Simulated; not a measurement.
# V_Ba–V_H in BaH₂: formation energy and charge states

A pair of a Ba vacancy and an H vacancy (V_Ba–V_H) in BaH₂ (Pnma), in a supercell of 96 atoms, by r²SCAN, at geometries from PBEsol. Zero on the horizontal axis is the valence edge.

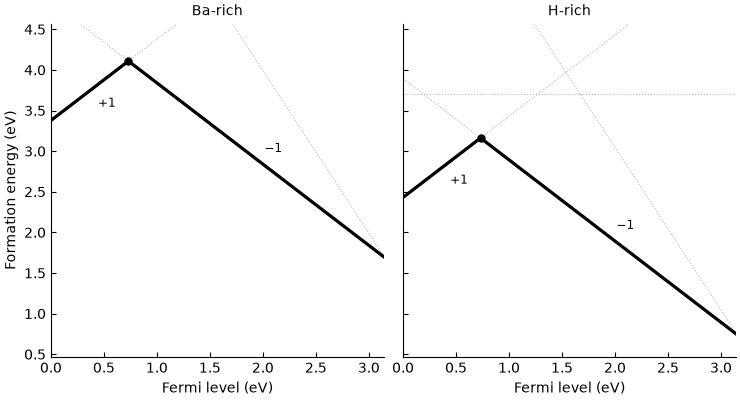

As the Fermi level rises through the gap, the lowest state goes +1 → −1. The transition level is ε(+1/−1) = 0.73 eV above the valence edge. 0 is never the lowest state: the defect goes from +1 straight to −1, which is called negative-U behaviour. ε(−1/−2) lies less than 0.2 eV outside the gap, too little to rule it out inside. Going from Ba-rich to H-rich conditions lowers all formation energies by 0.95 eV and leaves the transition levels where they are. Dotted lines continue the other charge states. Compounds other than the host aren't considered in these limits. Charge states from +1 to −2 were run. Charged states carry corrections for the periodic images and the potential's zero, of up to 1.15 eV. The gap is 3.14 eV in r²SCAN, as a rule still less than the measured one.

Values given without a source come from calculations.

Wall times in the study that this comes from, which may hold more runs than are used here, all on 4 threads of Arm Neoverse V2, shared host:

| run | level | formula | atoms | charge | k-mesh | cutoff | wall time |
| --- | --- | --- | --- | --- | --- | --- | --- |
| SCF | r2SCAN, spin-polarised | Ba31H63 | 94 | -2 | 1×1×1 | 500 eV | 2.3 min |
| SCF | r2SCAN | Ba31H63 | 94 | -1 | 1×1×1 | 500 eV | 42 s |
| SCF | r2SCAN, spin-polarised | Ba31H63 | 94 | -1 | 1×1×1 | 500 eV | 2.5 min |
| SCF | r2SCAN, spin-polarised | Ba31H63 | 94 | 0 | 1×1×1 | 500 eV | 2.5 min |
| SCF | r2SCAN | Ba31H63 | 94 | +1 | 1×1×1 | 500 eV | 45 s |
| SCF | r2SCAN, spin-polarised | Ba31H63 | 94 | +1 | 1×1×1 | 500 eV | 2.3 min |
| SCF | r2SCAN | BaH2 | 24 | 0 | 2×1×2 | 500 eV | 6.2 s |
| SCF and bands | r2SCAN | BaH2 | 12 | 0 | 4×7×4 | 500 eV | 77 s |
| place-levels (post-processing) | r2SCAN | Ba31H63 | 94 | 0 | – | – | 0.38 s |

Each time is that of one step. Some steps read the files of earlier runs, which need not all be listed here.
